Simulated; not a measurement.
# Relaxation around La on the Sr site in SrO

La on the Sr site in SrO, a crystal with space group Fm3̄m: charge state +1, in a supercell of 54 atoms. The atoms were relaxed with r²SCAN.

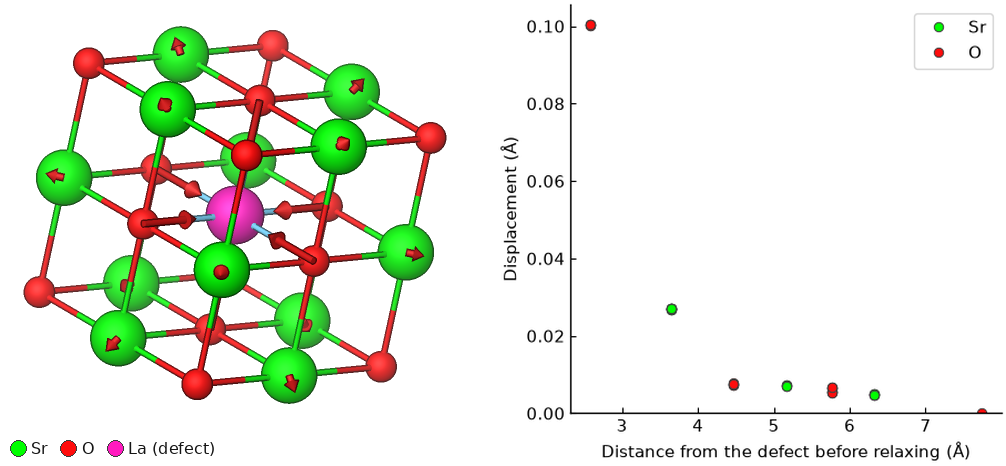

Left: the surroundings of the defect before relaxing, with arrows 15 times as long as the displacements. Right: how far each other atom moves.

The nearest neighbours of the La atom are six O. Their distance from it shrinks from 2.58 to 2.48 Å on average. The largest displacement of another atom is 0.10 Å; beyond 5.5 Å, half the shortest distance between a defect and its periodic image, no atom moves by more than 0.01 Å.

Run time: 58 s on 8 threads of Arm Neoverse V1, shared host (relaxation of atoms, r2SCAN, Sr26LaO27, 54 atoms, charge +1, k-mesh 1×1×1, cutoff 500 eV).
